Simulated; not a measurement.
Geometry relaxation of SnO (part 1 of 3)

SnO (slab, 8 atoms in the cell), computed with DFT PBE+D3(BJ), scalar-relativistic, plane waves, PAW, PAW set soft_1, no spin polarisation.

The structure derives from an entry of the Crystallography Open Database. The input holds or restrains some coordinates. Forces given for the steps count only the free coordinates.

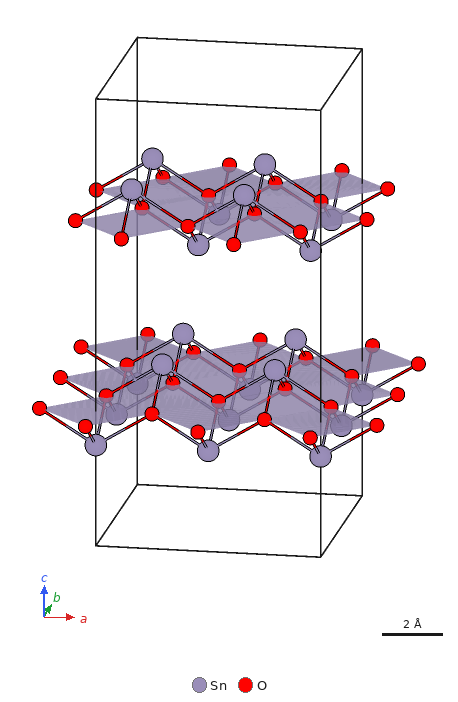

The starting structure (polyhedral view of the 2 × 2 repeat of the cell, with the vacuum cut short, seen slightly off an axis; polyhedra are completed across the faces of the cell). An atom can appear more than once, as a periodic image.

The input
```yaml
crystal:
  lattice:
    - [3.820152616, 0.0002954389, 0.0]
    - [-0.0003145156, 3.8201526145, 0.0]
    - [0.0, 0.0, 22.2260756252]
  atoms:
    - { symbol: Sn, position: [0.9999453016, 0.9999453016, 0.202464892] }
    - { symbol: O, position: [0.9999461184, 0.4999461184, 0.2555745608] }
    - { symbol: O, position: [0.4999461184, 0.9999461184, 0.2555745608] }
    - { symbol: Sn, position: [0.4999453016, 0.4999453016, 0.3086352815] }
    - { symbol: Sn, position: [0.7499453016, 0.8749453016, 0.4799570131] }
    - { symbol: O, position: [0.7499444849, 1.3749444849, 0.5330180219] }
    - { symbol: O, position: [1.2499444849, 0.8749444849, 0.5330180219] }
    - { symbol: Sn, position: [1.2499453016, 1.3749453016, 0.5861272104] }
basis:
  ecutwfc: 420
kpoints:
  mp_grid: { grid: [7, 7, 1] }
hamiltonian:
  xc: pbe
  pseudopotentials: { kind: paw, paw: { folder: soft_1 } }
  dispersion: d3bj
scf:
  occupations: { method: gaussian, width: 0.05 }
output:
  forces: true
  eigenvalues: true
relax:
  adjacent_minimum: "off"
  f_tol: 0.003
  max_steps: 20
  constraints: [{ site: 0 }, { sites: [1, 2, 3, 4, 5, 6, 7], fix: xy }]
efield:
  axis: 3
  dipole_correction: true
  ramp_width: 0.04
```

Hardware: 2 threads of Arm Neoverse N1, 98 GiB of memory available, shared host.

Command:
```bash
dft run input.yaml --threads 2 --pin off --max-ram 6144MiB --backend cpu --events-out ev --progress --plain --runs-dir out
```

What the program printed
```
Engine: dft, aarch64-unknown-linux-gnu
Pseudopotentials: kind: paw
Pseudopotential: Sn, paw, valence charge 14, recommended cutoff 420 eV (normal), [file]
Pseudopotential: O, paw, valence charge 6, recommended cutoff 420 eV (normal), [file]
Functional definition: PBE
  parameter kappa = 0.804
  parameter beta = 0.06672455060314922
  exchange = pbe_x(kappa = kappa, mu = beta*pi^2/3)
  correlation = pbe_c(beta = beta)
Crystal: 8 atoms, lattice volume = 324.358 Å³
Basis set: ecut = 420 eV, 6355 PW (Γ), exchange–correlation on 54×54×300 points (8 copies of the dense FFT grid, shifted against one another)
Bands: 48, of which v1, the nominal top of the filled ones, is band 40 counted from 1 (39 counted from 0)
Symmetry: 1 space group operations
k-points: 25 of 49 (time reversal used)
Non-local potential: Sn, projectors of the file, l = 0: 2, l = 1: 2, l = 2: 2, l = 3: 1
Non-local potential: O, projectors of the file, l = 0: 2, l = 1: 2, l = 2: 1
PAW form: soft (Blöchl's): semilocal exchange-correlation on the pseudo side does not see the compensation charge
PAW one-centre angular grid: Sn, 590 points (default); XC on 64 Gauss nodes
PAW one-centre angular grid: O, 110 points (default); XC on 64 Gauss nodes
Initial density: superposition of atomic densities (neutral atoms: chi_scale 0, normalization atom)
Initial wavefunctions: pseudopotential atomic-orbital guess
Functional: x = pbe(κ = 0.804, μ = 0.2195149727645171), c = pbe(β = 0.06672455060314922)
SCF iter   1: F=—  HF=-26376.233157 eV  |F-HF|=—  |Δ(HF+E_count)|=         —  Δρ=9.25e-2  dr2=3.28e1  ethr=3.10e-3  p=0.000 e·Å  D=1.86e-7 V/Å  ΔV_dip=-0.00 eV  dr2_dipole=6.46e-9  V_vac-E_F(+/−)=5.76/5.76 eV  ⟨swp⟩=7.0  Hψ=4645  notcnv=0
efield: sawtooth ramp at fractional position 0.8743 (placed from the atoms, in the widest stretch of the axis that holds none; the zero of the levels goes with the place), width 0.0400; the density the first Hamiltonian is built on has a dipole p = 0.000 e·Å; the dipole correction subtracts the counter field D = 1.86e-7 V/Å, which shifts the + side's vacuum level by -0.00 eV against the − side's; the planar-averaged density in the ramp window peaks in size at 1.7e-6 e/Å³
preconditioner: auto → Resta (q_TF=auto, 2.161 Å⁻¹)  ε∞=2.0  [insulator: Δε(μ)=3.198 eV  Ē_g=18.185 eV  σ=0.050 eV  W_gap=1.00  n_scr=50 (ndim 8)  ℏωp=18.4 eV  f_vac=0.457  D(μ)=0.00/eV (n_scr^D=0)  ε∞_Penn≈2.0  vacuum switching on, ρ_ref=2.4e-2 e/Å³]
SCF iter   2: F=—  HF=-26370.152251 eV  |F-HF|=—  |Δ(HF+E_count)|=    6.08e0  Δρ=6.49e-2  dr2=1.01e1  ethr=3.10e-3  p=-0.000 e·Å  D=-1.69e-5 V/Å  ΔV_dip=0.00 eV  dr2_dipole=8.58e-9  V_vac-E_F(+/−)=3.13/3.13 eV  ⟨swp⟩=4.6  Hψ=3021  notcnv=0  defer=75
SCF iter   3: F=—  HF=-26368.248734 eV  |F-HF|=—  |Δ(HF+E_count)|=    1.90e0  Δρ=1.42e-2  dr2=6.05e-1  ethr=3.10e-3  p=-0.000 e·Å  D=-3.94e-6 V/Å  ΔV_dip=0.00 eV  dr2_dipole=1.09e-9  V_vac-E_F(+/−)=4.13/4.13 eV  ⟨swp⟩=3.0  Hψ=2134  notcnv=0  defer=82
SCF iter   4: F=—  HF=-26368.198889 eV  |F-HF|=—  |Δ(HF+E_count)|=   4.98e-2  Δρ=5.58e-3  dr2=1.78e-1  ethr=7.56e-4  p=0.000 e·Å  D=2.95e-5 V/Å  ΔV_dip=-0.00 eV  dr2_dipole=2.58e-8  V_vac-E_F(+/−)=3.51/3.51 eV  ⟨swp⟩=3.1  Hψ=1839  notcnv=0  defer=80
SCF iter   5: F=—  HF=-26368.168173 eV  |F-HF|=—  |Δ(HF+E_count)|=   3.07e-2  Δρ=1.95e-3  dr2=2.03e-2  ethr=2.22e-4  p=-0.000 e·Å  D=-1.99e-5 V/Å  ΔV_dip=0.00 eV  dr2_dipole=1.18e-8  V_vac-E_F(+/−)=3.80/3.80 eV  ⟨swp⟩=2.9  Hψ=1602  notcnv=0  defer=78
SCF iter   6: F=—  HF=-26368.164390 eV  |F-HF|=—  |Δ(HF+E_count)|=   3.78e-3  Δρ=4.16e-4  dr2=1.61e-3  ethr=2.54e-5  p=0.000 e·Å  D=2.08e-5 V/Å  ΔV_dip=-0.00 eV  dr2_dipole=2.18e-8  V_vac-E_F(+/−)=3.80/3.80 eV  ⟨swp⟩=2.2  Hψ=1589  notcnv=0  defer=78
SCF iter   7: F=—  HF=-26368.164438 eV  |F-HF|=—  |Δ(HF+E_count)|=   4.79e-5  Δρ=3.58e-4  dr2=6.50e-4  ethr=2.02e-6  p=-0.000 e·Å  D=-2.91e-5 V/Å  ΔV_dip=0.00 eV  dr2_dipole=2.38e-8  V_vac-E_F(+/−)=3.85/3.85 eV  ⟨swp⟩=3.5  Hψ=2386  notcnv=0  defer=78
SCF iter   8: F=—  HF=-26368.164300 eV  |F-HF|=—  |Δ(HF+E_count)|=   1.38e-4  Δρ=7.29e-5  dr2=1.58e-5  ethr=8.12e-7  p=0.000 e·Å  D=4.14e-5 V/Å  ΔV_dip=-0.00 eV  dr2_dipole=7.27e-8  V_vac-E_F(+/−)=3.84/3.84 eV  ⟨swp⟩=2.0  Hψ=1494  notcnv=0  defer=78
SCF iter   9: F=—  HF=-26368.164080 eV  |F-HF|=—  |Δ(HF+E_count)|=   2.20e-4  Δρ=5.92e-5  dr2=1.38e-5  ethr=1.97e-8  p=-0.000 e·Å  D=-2.70e-5 V/Å  ΔV_dip=0.00 eV  dr2_dipole=1.91e-8  V_vac-E_F(+/−)=3.84/3.84 eV  ⟨swp⟩=2.7  Hψ=1819  notcnv=0  defer=78
SCF iter  10: F=—  HF=-26368.164078 eV  |F-HF|=—  |Δ(HF+E_count)|=   2.20e-6  Δρ=2.01e-5  dr2=1.70e-6  ethr=1.73e-8  p=-0.000 e·Å  D=-1.20e-5 V/Å  ΔV_dip=0.00 eV  dr2_dipole=2.34e-9  V_vac-E_F(+/−)=3.84/3.84 eV  ⟨swp⟩=2.0  Hψ=1387  notcnv=0  defer=78
SCF iter  11: F=-26368.164078 eV  HF=-26368.164078 eV  |F-HF|=1.41e-8  |Δ(HF+E_count)|=   2.04e-7  Δρ=2.99e-6  dr2=2.95e-8  ethr=2.81e-10  p=-0.000 e·Å  D=-8.62e-7 V/Å  ΔV_dip=0.00 eV  dr2_dipole=2.75e-10  V_vac-E_F(+/−)=3.84/3.84 eV  ⟨swp⟩=14.4  Hψ=6829  notcnv=0
SCF 1 converged in 11 iterations: F = -26368.164078 eV  dr2 = 2.95e-8
  greatest PAW one-centre occupation: 0.993 electrons in one spin orbital (limit 2), on the Sn atom at site 3 (counted from 0), in its partial waves of l = 2
relax step   1: F+E_penalty+E_count = -26368.16407762 eV  Δ(F+E_penalty+E_count) = +0.000e0 eV  max|allowed force component| = 6.855e-2 eV/Å  Δτ_max = 0.0000 Å  (11 SCF iters, dr2 threshold 2.25e-7 eV, accepted)
Initial density: handed on by an earlier stage of this run
Initial wavefunctions: those handed on with the density
iter 1 solved again at ethr=4.12e-4 eV; its pass at ethr=3.10e-3 eV (dr2=3.30e-1 eV) is discarded
SCF iter   1: F=—  HF=-26368.269243 eV  |F-HF|=—  |Δ(HF+E_count)|=         —  Δρ=9.36e-3  dr2=3.30e-1  ethr=4.12e-4  p=-0.000 e·Å  D=-4.79e-7 V/Å  ΔV_dip=0.00 eV  dr2_dipole=7.56e-4  V_vac-E_F(+/−)=3.89/3.89 eV  ⟨swp⟩=1.2  Hψ=5416  notcnv=0  defer=83
efield: sawtooth ramp at fractional position 0.8743 (handed on by an earlier solve), width 0.0400; the density the first Hamiltonian is built on has a dipole p = -0.000 e·Å; the dipole correction subtracts the counter field D = -4.79e-7 V/Å, which shifts the + side's vacuum level by +0.00 eV against the − side's; the planar-averaged density in the ramp window peaks in size at 2.3e-6 e/Å³
preconditioner: auto → Resta (q_TF=auto, 2.161 Å⁻¹)  ε∞=2.1  [insulator: Δε(μ)=2.225 eV  Ē_g=17.649 eV  σ=0.050 eV  W_gap=1.00  n_scr=50 (ndim 8)  ℏωp=18.4 eV  f_vac=0.493  D(μ)=0.00/eV (n_scr^D=0)  ε∞_Penn≈2.1  vacuum switching on, ρ_ref=2.3e-2 e/Å³]
SCF iter   2: F=—  HF=-26368.184390 eV  |F-HF|=—  |Δ(HF+E_count)|=   8.49e-2  Δρ=4.51e-3  dr2=5.85e-2  ethr=4.12e-4  p=0.009 e·Å  D=5.15e-3 V/Å  ΔV_dip=-0.11 eV  dr2_dipole=2.95e-4  V_vac-E_F(+/−)=3.71/3.83 eV  ⟨swp⟩=2.1  Hψ=1664  notcnv=0  defer=83
SCF iter   3: F=—  HF=-26368.182419 eV  |F-HF|=—  |Δ(HF+E_count)|=   1.97e-3  Δρ=3.23e-3  dr2=3.33e-2  ethr=7.31e-5  p=-0.008 e·Å  D=-4.54e-3 V/Å  ΔV_dip=0.10 eV  dr2_dipole=6.22e-5  V_vac-E_F(+/−)=3.98/3.87 eV  ⟨swp⟩=2.1  Hψ=1732  notcnv=0  defer=84
SCF iter   4: F=—  HF=-26368.177695 eV  |F-HF|=—  |Δ(HF+E_count)|=   4.72e-3  Δρ=9.74e-4  dr2=1.92e-3  ethr=4.16e-5  p=-0.006 e·Å  D=-3.38e-3 V/Å  ΔV_dip=0.08 eV  dr2_dipole=1.08e-4  V_vac-E_F(+/−)=3.90/3.82 eV  ⟨swp⟩=2.0  Hψ=1951  notcnv=0  defer=86
SCF iter   5: F=—  HF=-26368.178200 eV  |F-HF|=—  |Δ(HF+E_count)|=   5.05e-4  Δρ=3.00e-4  dr2=7.64e-4  ethr=2.41e-6  p=0.003 e·Å  D=1.70e-3 V/Å  ΔV_dip=-0.04 eV  dr2_dipole=2.39e-4  V_vac-E_F(+/−)=3.82/3.86 eV  ⟨swp⟩=2.0  Hψ=1757  notcnv=0  defer=86
SCF iter   6: F=—  HF=-26368.178098 eV  |F-HF|=—  |Δ(HF+E_count)|=   1.03e-4  Δρ=9.11e-5  dr2=2.83e-5  ethr=9.55e-7  p=-0.002 e·Å  D=-1.16e-3 V/Å  ΔV_dip=0.03 eV  dr2_dipole=7.12e-7  V_vac-E_F(+/−)=3.86/3.84 eV  ⟨swp⟩=2.0  Hψ=1432  notcnv=0  defer=86
SCF iter   7: F=—  HF=-26368.177950 eV  |F-HF|=—  |Δ(HF+E_count)|=   1.47e-4  Δρ=5.03e-5  dr2=9.10e-6  ethr=3.53e-8  p=-0.002 e·Å  D=-9.25e-4 V/Å  ΔV_dip=0.02 eV  dr2_dipole=8.74e-8  V_vac-E_F(+/−)=3.86/3.84 eV  ⟨swp⟩=3.6  Hψ=2219  notcnv=0  defer=86
SCF iter   8: F=—  HF=-26368.177951 eV  |F-HF|=—  |Δ(HF+E_count)|=   9.41e-7  Δρ=1.47e-5  dr2=8.20e-7  ethr=1.14e-8  p=-0.002 e·Å  D=-8.91e-4 V/Å  ΔV_dip=0.02 eV  dr2_dipole=9.37e-8  V_vac-E_F(+/−)=3.86/3.84 eV  ⟨swp⟩=2.0  Hψ=1525  notcnv=0  defer=86
SCF iter   9: F=-26368.177952 eV  HF=-26368.177952 eV  |F-HF|=6.52e-9  |Δ(HF+E_count)|=   2.76e-7  Δρ=5.27e-6  dr2=1.19e-7  ethr=3.67e-10  p=-0.002 e·Å  D=-9.65e-4 V/Å  ΔV_dip=0.02 eV  dr2_dipole=8.52e-9  V_vac-E_F(+/−)=3.86/3.84 eV  ⟨swp⟩=13.8  Hψ=6070  notcnv=0
SCF 2 converged in 9 iterations: F = -26368.177952 eV  dr2 = 1.19e-7
  greatest PAW one-centre occupation: 0.993 electrons in one spin orbital (limit 2), on the Sn atom at site 7 (counted from 0), in its partial waves of l = 2
relax step   2: F+E_penalty+E_count = -26368.17795163 eV  Δ(F+E_penalty+E_count) = -1.387e-2 eV  max|allowed force component| = 8.347e-2 eV/Å  Δτ_max = 0.1950 Å  (9 SCF iters, dr2 threshold 2.94e-7 eV, accepted)
iter 1 solved again at ethr=4.21e-4 eV; its pass at ethr=3.10e-3 eV (dr2=3.37e-1 eV) is discarded
```

Time and hardware: the PBE+D3(BJ) relaxation behind this (8 atoms in its input) took 3.9 min (wall time) on 2 threads of Arm Neoverse N1. The machine was shared, so the time is rough. The program was a development build.
